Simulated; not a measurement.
# SnS: field-gradient calculation

System: SnS (Fm-3m, 2 atoms in the cell).
Method: DFT, PBE, plane waves, PAW, no spin polarisation.

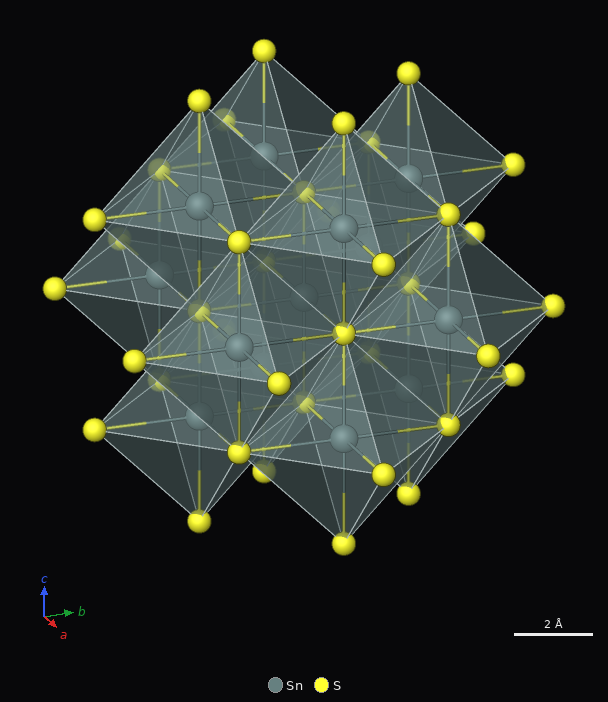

Fig. 1: The input geometry (polyhedral view of the cell 4 times as large as that of the calculation, set on its symmetry axes, seen at an oblique angle; polyhedra are completed across the faces of the cell).

### The input
```yaml
crystal:
  lattice:
    - [0.0, 2.9, 2.9]
    - [2.9, 0.0, 2.9]
    - [2.9, 2.9, 0.0]
  atoms:
    - { symbol: Sn, position: [0.5, 0.5, 0.5] }
    - { symbol: S, position: [0.0, 0.0, 0.0] }
kpoints:
  mp_grid: { grid: [8, 8, 8] }
scf:
  occupations: { method: fermi_dirac, width: 0.02 }
  mixing: { preconditioner: kerker }
hamiltonian:
  xc: pbe
  pseudopotentials: { kind: paw, frozen_core: stored }
output:
  forces: true
  stress: true
  populations: true
  efg: { quadrupole_moments_barn: { Sn: -0.132, S: -0.0694 } }
  write_density: true
  write_potential: true
  elf: true
  volumetric_format: npy
```

Run on 1 thread of AMD EPYC (Zen 4), 64 GiB of memory available, shared host.

Launched with:
```bash
dft run input.yaml --threads 1 --pin off --max-ram 3072MiB --backend cpu --events-out ev --progress --plain --runs-dir out
```

### The program's output
```
Sn: output.efg is read without spin–orbit coupling, which moves field gradients at and beside such atoms by some per cent and up to a factor of two; PAW files take it under magnetization.noncollinear and magnetization.spin_orbit
Engine: dft, x86_64-unknown-linux-gnu
Pseudopotentials: kind: paw
Pseudopotential: Sn, paw, valence charge 14, recommended cutoff 420 eV (normal), Sn.paw
Pseudopotential: S, paw, valence charge 6, recommended cutoff 420 eV (normal), S.paw
Functional definition: PBE
  parameter kappa = 0.804
  parameter beta = 0.06672455060314922
  exchange = pbe_x(kappa = kappa, mu = beta*pi^2/3)
  correlation = pbe_c(beta = beta)
Crystal: 2 atoms, lattice volume = 48.778 Å³
Basis set: ecut = 420 eV, 941 PW (Γ), exchange–correlation on 60×60×60 points (8 copies of the dense FFT grid, shifted against one another)
Bands: 14, of which v1, the nominal top of the filled ones, is band 10 counted from 1 (9 counted from 0)
Symmetry: 48 space group operations
Space group: Fm-3m (ITA 225), of the structure as read, at distance tolerance 3.7e-5 Å
k-points: 29 of 512
Non-local potential: Sn, projectors of the file, l = 0: 2, l = 1: 2, l = 2: 2, l = 3: 2
Non-local potential: S, projectors of the file, l = 0: 2, l = 1: 2, l = 2: 2
PAW form: soft (Blöchl's): semilocal exchange-correlation on the pseudo side does not see the compensation charge
PAW one-centre angular grid: Sn, 590 points (default); XC on 64 Gauss nodes
PAW one-centre angular grid: S, 110 points (default); XC on 64 Gauss nodes
Initial density: superposition of atomic densities (neutral atoms: chi_scale 0, normalization atom), corrected by the library's trained network
Initial wavefunctions: pseudopotential atomic-orbital guess
Functional: x = pbe(κ = 0.804, μ = 0.2195149727645171), c = pbe(β = 0.06672455060314922)
SCF iter   1: F=—  HF=-6927.098956 eV  |F-HF|=—  |Δ(HF+E_count)|=         —  Δρ=5.27e-4  dr2=8.70e-5  ethr=1.77e-3  ⟨swp⟩=6.1  Hψ=2440  notcnv=0
SCF iter   2: F=—  HF=-6927.097629 eV  |F-HF|=—  |Δ(HF+E_count)|=   1.33e-3  Δρ=3.99e-4  dr2=5.94e-5  ethr=4.35e-7  ⟨swp⟩=3.0  Hψ=1030  notcnv=0
SCF iter   3: F=—  HF=-6927.097655 eV  |F-HF|=—  |Δ(HF+E_count)|=   2.53e-5  Δρ=2.17e-4  dr2=1.93e-5  ethr=2.97e-7  ⟨swp⟩=2.3  Hψ=696  notcnv=0
SCF iter   4: F=—  HF=-6927.097676 eV  |F-HF|=—  |Δ(HF+E_count)|=   2.12e-5  Δρ=6.96e-5  dr2=2.16e-6  ethr=9.63e-8  ⟨swp⟩=2.0  Hψ=693  notcnv=0
SCF iter   5: F=—  HF=-6927.097676 eV  |F-HF|=—  |Δ(HF+E_count)|=   6.16e-8  Δρ=2.96e-5  dr2=5.61e-7  ethr=1.08e-8  ⟨swp⟩=2.0  Hψ=668  notcnv=0
SCF iter   6: F=—  HF=-6927.097676 eV  |F-HF|=—  |Δ(HF+E_count)|=   6.33e-8  Δρ=1.48e-5  dr2=1.45e-7  ethr=2.81e-9  ⟨swp⟩=2.9  Hψ=703  notcnv=0
SCF iter   7: F=-6927.097676 eV  HF=-6927.097676 eV  |F-HF|=2.46e-8  |Δ(HF+E_count)|=   4.68e-8  Δρ=5.81e-6  dr2=2.08e-8  ethr=5.00e-10  ⟨swp⟩=8.1  Hψ=2234  notcnv=0
SCF 1 converged in 7 iterations: F = -6927.097676 eV  dr2 = 2.08e-8
  greatest PAW one-centre occupation: 0.992 electrons in one spin orbital (limit 2), on the Sn atom at site 0 (counted from 0), in its partial waves of l = 2
SCF converged after 7 iterations
Free energy (F): -6927.097676 eV
Harris-Foulkes:  -6927.097676 eV  (|F-HF|=2.46e-8)
Internal energy: -6927.097676 eV  (E = F + TS)
E sigma→0 (E₀):  -6927.097676 eV
Fermi energy:    8.983445 eV
--- Per-component energies (eV) ---
  E_band       = -100.815839
  E_kinetic    = 291.125500
  E_local      = -1056.373811  (includes V_loc(G=0)·N_el)
  E_nonlocal   = -4.355800
  E_hartree    = 603.190385
  E_xc         = -480.567699
  E_vxc        = -184.141551  (∫ρ·V_xc dr)
  E_paw        = -4732.448407  (= ΣΔE_a)
  E_vpaw       = -353.443967  (= ΣTr[D̂ρ^β])
  E_aug_tail   = 0.000001  (compensation charges beyond the density's cutoff)
  E_ewald      = -1547.667846
  E_smearing   = -0.000000  (= −TS)
  E_closure    = 0.000000  (closes the sum)
  Σ components = -6927.097676   (vs F -6927.097676, Δ=0.00e0)
--- Forces (eV/Å), atoms counted from 1 ---
  atom   1  Sn     0.00000000    -0.00000000    -0.00000000
  atom   2  S     -0.00000000     0.00000000    -0.00000000
  max |Σ_I F_I| component: 6.13e-29 eV/Å
--- Stress (GPa, compression-positive) ---
        1.301184       0.000000       0.000000
        0.000000       1.301184       0.000000
        0.000000      -0.000000       1.301184
  P = ⅓ Tr σ = 1.3012 GPa (13.012 kbar)
--- PAW observables at the nuclei: V_zz in 10²¹ V/m², potentials from the cell's mean, atoms counted from 1 ---
  atom   1  Sn V_zz =    -0.000000   η = 0.0000   by run symmetry: forbidden   C_q = +0.0000 MHz
            electrostatic potential = -8171.299742 V   contact ρ = none
  atom   2  S  V_zz =    +0.000000   η = 0.0000   by run symmetry: forbidden   C_q = -0.0000 MHz
            electrostatic potential = -1635.184947 V   contact ρ = none
--- Band table (eV; the first three rows and the last of 29) ---
  k-point 0: bands = ["-12.9798", "-12.9798", "-12.9798", "-12.9711", "-12.9711", "-5.3480", "3.8504", "6.0701", "6.0701", "6.0701", "13.4961", "13.4961", "13.4961", "14.6020"]
  k-point 1: bands = ["-12.9793", "-12.9783", "-12.9783", "-12.9713", "-12.9713", "-5.2222", "3.1242", "6.0885", "6.0885", "6.6781", "12.4080", "12.6123", "12.6123", "14.7853"]
  k-point 2: bands = ["-12.9794", "-12.9794", "-12.9781", "-12.9672", "-12.9672", "-4.8794", "1.8925", "6.1488", "6.1488", "7.5784", "10.9726", "11.3565", "11.3565", "15.0981"]
  k-point 28: bands = ["-12.9977", "-12.9720", "-12.9720", "-12.9688", "-12.9535", "-3.8645", "1.7168", "3.6050", "3.6050", "7.6000", "10.4288", "13.1008", "13.1008", "16.3269"]
--- Löwdin populations: 2 sites ---
  site symbol       q [e]
     0     Sn     13.5529
     1      S      6.3824
  spilling = 0.003232 (of n_electrons = 20.000000)
```

### File populations.tsv
```
# site	symbol	l	j	q
# orbitals = lowdin
# n_electrons = 20.000000
# spilling = 0.003232
0	Sn	0_5S	-	1.886549
0	Sn	1_5P	-	1.667766
0	Sn	2_4D	-	9.998600
1	S	0_3S	-	1.793272
1	S	1_3P	-	4.589178
```

### File v_z.tsv
```
# z_ang	v_es[eV]	v_tot[eV]
# format = dft-planar-average/11
# xc	pbe
# density_cutoff_ev	1680
# datasets	Sn=:simpson_from_first_knot:soft	S=:simpson_from_first_knot:soft
# lattice	0.000000000	2.900000000	2.900000000
# lattice	2.900000000	0.000000000	2.900000000
# lattice	2.900000000	2.900000000	0.000000000
# sites	2
# site	50	2.900000000	2.900000000	2.900000000
# site	16	0.000000000	0.000000000	0.000000000
0.000000	4.655735e0	-5.418202e0
0.136707	4.686225e0	-5.343803e0
0.273415	4.794259e0	-5.113759e0
0.410122	5.029274e0	-4.708145e0
0.546829	5.440612e0	-4.134506e0
0.683537	5.965847e0	-3.500791e0
0.820244	6.366035e0	-3.031172e0
0.956951	6.443486e0	-2.912890e0
1.093658	6.239928e0	-3.152342e0
1.230366	5.996975e0	-3.551836e0
1.367073	5.965319e0	-3.856530e0
1.503780	6.225630e0	-3.947629e0
1.640488	6.707008e0	-3.838090e0
1.777195	7.251383e0	-3.621998e0
1.913902	7.675159e0	-3.423832e0
2.050610	7.834525e0	-3.344687e0
2.187317	7.675159e0	-3.423832e0
2.324024	7.251383e0	-3.621998e0
2.460732	6.707008e0	-3.838090e0
2.597439	6.225630e0	-3.947629e0
2.734146	5.965319e0	-3.856530e0
2.870854	5.996975e0	-3.551836e0
3.007561	6.239928e0	-3.152342e0
3.144268	6.443486e0	-2.912890e0
3.280975	6.366035e0	-3.031172e0
3.417683	5.965847e0	-3.500791e0
3.554390	5.440612e0	-4.134506e0
3.691097	5.029274e0	-4.708145e0
3.827805	4.794259e0	-5.113759e0
3.964512	4.686225e0	-5.343803e0
```

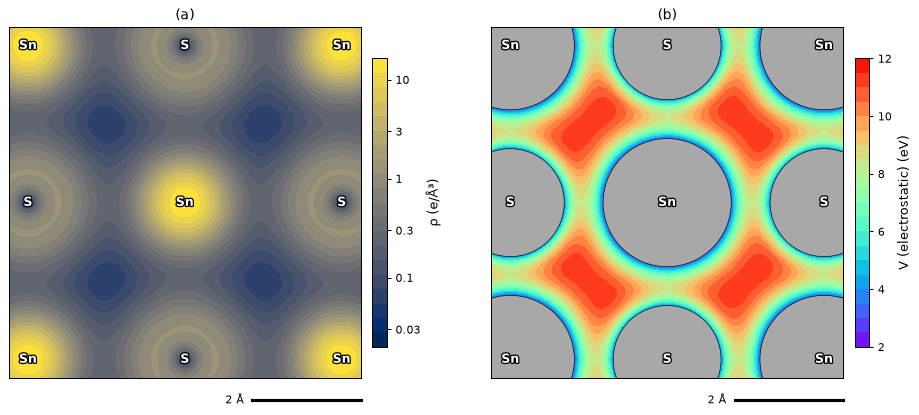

Fig. 2: (a) valence charge density (pseudo); (b) electrostatic potential (local pseudopotential plus Hartree) felt by an electron on the (100) plane of the conventional cell. Grey discs, where drawn, cover atomic cores. Atoms in the plane: Sn and S. Sn–S (2.90 Å): ρ is about 0.24 e/Å³ halfway. Away from the nuclei the density in this plane falls to 0.06 e/Å³ at its lowest. Outside the cores the potential energy rises away from the atoms and is highest about 1.9 Å from the nearest atoms; outside the discs it spans about 9 eV, and its zero is arbitrary. Core electrons are frozen (PAW), so the fields are smoothed inside the atomic spheres.

### Key numbers

| quantity | value |
| --- | --- |
| outcome | converged |
| space group (tolerance 0.01 Å) | Fm-3m (225) |
| electrons treated | 20 |
| free energy | −6927.0977 eV |
| Fermi energy | 8.983 eV |
| pressure | 1.30 GPa |
| field gradient V_zz (10²¹ V/m²) | zero at all sites |
| largest force (length of the vector), held atoms and coordinates included | under 0.001 eV/Å |
| wall time | 1.1 s |
| peak memory | 0.36 GiB |

### Remarks

Settings chosen away from the usual ones: scf.mixing.preconditioner = "kerker". The program warns: the field gradients leave out spin–orbit coupling.
